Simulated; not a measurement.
# TiS₂: what Al Kα photoemission sees of the valence band

TiS₂, trigonal, space group P3̄m1 (No. 164), with a = 3.421 Å and c = 20.183 Å. Calculated with the PBEsol+U functional (a plane-wave cutoff of 420 eV and 12 × 12 × 2 k-points); the density of states was taken on 18 × 18 × 4 k-points. An effective U acts on Ti d (4 eV). Each shell's density of states is weighted with its atomic cross section and its angular factor (unpolarised light, analyser at 90°) and broadened (Gaussian of 0.35 eV, Lorentzian of 0.05 eV growing by 0.08 eV per eV of depth).

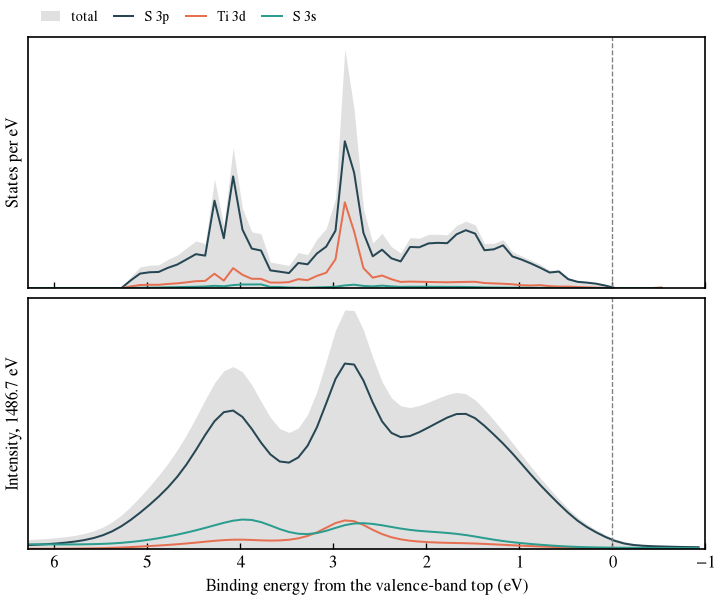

Of the filled states in the plot 19 % are Ti 3d, but they give 7 % of the intensity that these states yield at 1486.7 eV, since their cross section per electron is small. In the plot the spectrum peaks at 1.7 eV (S 3p, 85 %), 2.9 eV (S 3p, 77 %) and 4.1 eV (S 3p, 75 %). Another strong line lies outside the plot: S 3s at 12.1 eV.

Measured spectra hold satellites and a background too, and their peaks are shifted by self-energy effects.

Measured cost: 28 s on 4 threads of Intel Xeon Platinum 8488C (Sapphire Rapids), shared host (SCF, bands and DOS, PBEsol+U, TiS2, 9 atoms, k-mesh 12×12×2, cutoff 420 eV, dense mesh 18×18×4).
